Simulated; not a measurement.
Geometry relaxation, with input and output: H2O

The run: geometry relaxation of H2O. Method and program: RKS PBE0-D4/def2-TZVP.

Figures and captions count atoms from 1; the log counts them from 0 in places.

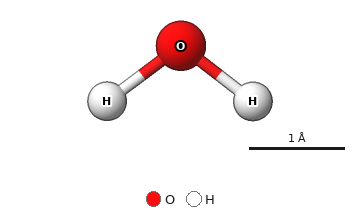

Figure 1. The input geometry (ball-and-stick view, seen on its broad side). Bond lengths as drawn: H–O 0.96 to 0.97 Å.

### Input
```yaml
crystal:
  periodic: [false, false, false]
  atoms:
    - {symbol: O, position_ang: [-0.361889, -0.451076, -2.429073]}
    - {symbol: H, position_ang: [-0.162032, -0.600064, -1.489802]}
    - {symbol: H, position_ang: [0.421381, -0.034517, -2.792612]}
basis:
  gaussian: {orbitals: def2-TZVP}
hamiltonian: {xc: pbe0, dispersion: d4}
relax: {f_tol: 0.005, max_steps: 200}
```

Machine: 4 threads of AMD EPYC, 31 GiB of memory available, shared host.

Launch command:
```bash
dft run in.yaml --threads 4 --pin off --events-out ev --progress --plain --max-ram 9574MiB
```

### Output
```
Functional definition: PBE0
  name "PBE0"
  cite "Adamo & Barone, J. Chem. Phys. 110, 6158 (1999) doi:10.1063/1.478522"
  cite "Perdew, Burke & Ernzerhof, Phys. Rev. Lett. 77, 3865 (1996) doi:10.1103/PhysRevLett.77.3865"
  parent pbe
  parameter a = 0.25
  parameter kappa = 0.804
  parameter beta = 0.06672455060314922
  exchange = (1 - a)*pbe_x(kappa = kappa, mu = beta*pi^2/3) + a*exact_x
  correlation = pbe_c(beta = beta)
239 factors; their error is unknown
mean field evaluation 1: about -2074.4261 eV, gradient 5.0e1 eV
mean field evaluation 2: about -2069.5454 eV, gradient 7.3e1 eV
mean field evaluation 4: about -2078.3254 eV, gradient 1.7e-1 eV
mean field evaluation 8: about -2078.3289 eV, gradient 2.6e-1 eV
mean field -2078.32900909 eV, -76.3771823419 hartree, gradient 2.4e-5 eV, S^2 0.000000; 0 other end points of the search recorded, 0 dependent functions left out
the calculation of the forces begins
reference -2078.32902321 eV, -76.3771828610 hartree; 5, 5 occupied and 38, 38 virtual orbitals, 239 factors
relax step   1: F+E_penalty+E_count = -2078.33328016 eV  Δ(F+E_penalty+E_count) = +0.000e0 eV  max|allowed force component| = 6.176e-1 eV/Å  Δτ_max = 0.0000 Å  (23 SCF iters, accepted)
these checks for a lower state are left out or cut short: starts, cluster_reference, orbital_swaps, neighbouring_geometries, increment
239 factors; their error is unknown
mean field evaluation 16: about -2078.3286 eV, gradient 7.0e-1 eV
mean field -2078.33288293 eV, -76.3773247030 hartree, gradient 1.2e-5 eV, S^2 0.000000; 0 other end points of the search recorded, 0 dependent functions left out
the calculation of the forces begins
reference -2078.33289696 eV, -76.3773252186 hartree; 5, 5 occupied and 38, 38 virtual orbitals, 239 factors
relax step   2: F+E_penalty+E_count = -2078.33714200 eV  Δ(F+E_penalty+E_count) = -3.862e-3 eV  max|allowed force component| = 1.367e-1 eV/Å  Δτ_max = 0.0068 Å  (28 SCF iters, accepted)
these checks for a lower state are left out or cut short: starts, cluster_reference, orbital_swaps, neighbouring_geometries, increment
239 factors; their error is unknown
mean field -2078.33307679 eV, -76.3773318273 hartree, gradient 1.2e-5 eV, S^2 0.000000; 0 other end points of the search recorded, 0 dependent functions left out
the calculation of the forces begins
reference -2078.33309080 eV, -76.3773323420 hartree; 5, 5 occupied and 38, 38 virtual orbitals, 239 factors
relax step   3: F+E_penalty+E_count = -2078.33733259 eV  Δ(F+E_penalty+E_count) = -1.906e-4 eV  max|allowed force component| = 3.299e-4 eV/Å  Δτ_max = 0.0019 Å  (28 SCF iters, accepted)
239 factors; their error is unknown
mean field evaluation 32: about -2078.3295 eV, gradient 2.5e-1 eV
```

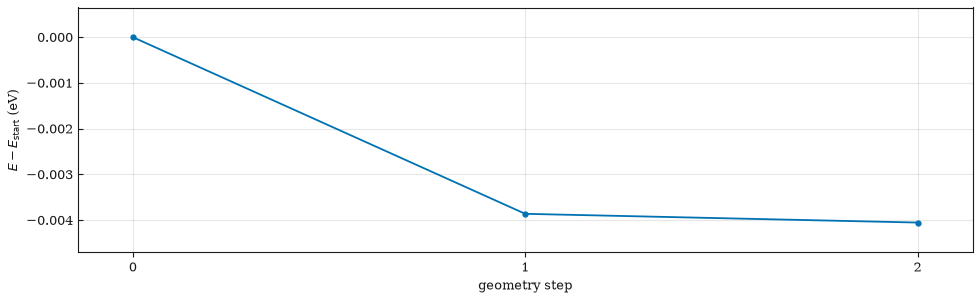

Figure 2. Progress of the relaxation, step by step (the first geometry is step 0 here and step 1 in the log). The energy falls by 0.004 eV in 2 geometry steps. The largest force component goes from 0.62 to 0.00033 eV/Å. H2 moves most after the best rigid fit: 0.009 Å. Largest moves by element: H 0.009 Å, O 0.005 Å. Among the contacts that change: O1–H2 0.972 → 0.960 Å. (Atoms are counted from 1 in the order of the input.)

```
mean field -2078.33307679 eV, -76.3773318273 hartree, gradient 1.2e-5 eV, S^2 0.000000; 1 other end points of the search recorded, 0 dependent functions left out
the calculation of the forces begins
reference -2078.33309080 eV, -76.3773323420 hartree; 5, 5 occupied and 38, 38 virtual orbitals, 239 factors
Total energy: -2078.33734660 eV, -76.3774887397 hartree
Atom 0 at    -0.362881    -0.452555    -2.424768 Å, force    -0.000330    -0.000117    -0.000083 eV/Å
Atom 1 at    -0.160678    -0.597473    -1.497996 Å, force     0.000228     0.000141    -0.000187 eV/Å
Atom 2 at     0.421019    -0.035630    -2.788724 Å, force     0.000102    -0.000024     0.000270 eV/Å
Dipole moment:     0.363609     0.100298     0.207529 e Å
```

### Trajectory as extended XYZ (Å, eV, eV/Å), 3 frames, from step=1 to step=3
```
3
Properties=species:S:1:pos:R:3:forces:R:3 step=1 energy=-2078.33328
O    -0.3619   -0.4511   -2.4291    0.0376  -0.1315   0.5949
H    -0.1620   -0.6001   -1.4898   -0.0915   0.1146  -0.6176
H     0.4214   -0.0345   -2.7926    0.0540   0.0169   0.0228
3
Properties=species:S:1:pos:R:3:forces:R:3 step=2 energy=-2078.33714
O    -0.3627   -0.4522   -2.4257    0.0085  -0.0291   0.1320
H    -0.1610   -0.5980   -1.4962   -0.0209   0.0251  -0.1367
H     0.4211   -0.0354   -2.7895    0.0124   0.0040   0.0047
3
Properties=species:S:1:pos:R:3:forces:R:3 step=3 energy=-2078.33733
O    -0.3629   -0.4526   -2.4248   -0.0003  -0.0001  -0.0001
H    -0.1607   -0.5975   -1.4980    0.0002   0.0001  -0.0002
H     0.4210   -0.0356   -2.7887    0.0001   0.0000   0.0003
```

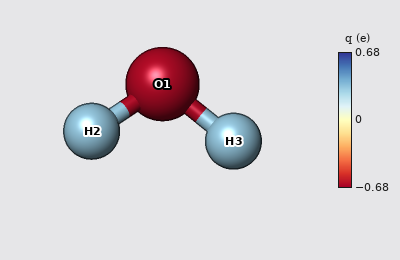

Figure 3. Mulliken charges, as the colour of each atom (ball-and-stick view, seen at a tilt; atoms are numbered from 1 in the order of the input; Mulliken charges depend strongly on the basis). By element: O −0.65 and H +0.32 e.

### Key numbers

- outcome: converged
- total energy: −2078.3373 eV
- mean-field energy: −2078.3331 eV
- dispersion energy: −0.0043 eV
- SCF solution under orbital rotations: stable
- largest force (length of the vector) at the end: under 0.001 eV/Å
- dipole moment: 2.07 D
- peak memory: 0.51 GiB

Time and hardware: the PBE0-D4/def2-TZVP relaxation behind this (3 atoms in its input) took 0.25 s of wall time on 4 threads of AMD EPYC 9R45. The machine was shared, and the program was a development build.
